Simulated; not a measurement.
# The crystal structure of Zr₅Si₄

Zr₅Si₄ (space group P4₁2₁2, No. 92), a = 7.142 Å and c = 13.063 Å. The picture shows the structure after relaxing cell and atoms with r²SCAN.

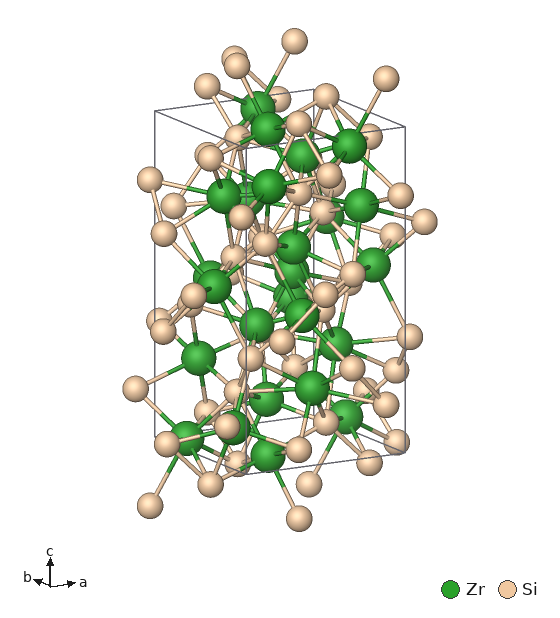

The frame is the conventional cell. Atoms beyond the cell are drawn where they complete the neighbours of those inside.

Of the 20 Zr atoms in the cell, 8 have six Si neighbours, 2.64–2.79 Å away. 8 have seven Si neighbours, 2.77–3.16 Å away. The other 4 have six Si neighbours, four at 2.76–2.81 Å and two at 2.89 Å, at the corners of an octahedron. Each Si is bound to one Si and eight Zr. The bonds link all atoms into one three-dimensional net.

With 4 formula units in a cell of 666.3 Å³ the density is 5.67 g/cm³. Whether Zr₅Si₄ takes this structure at room conditions isn't tested here.

Measured cost: 11 min on 4 threads of Arm Neoverse V1, shared host (cell relaxation, r2SCAN, Zr5Si4, 36 atoms, k-mesh 6×6×3, cutoff 500 eV).
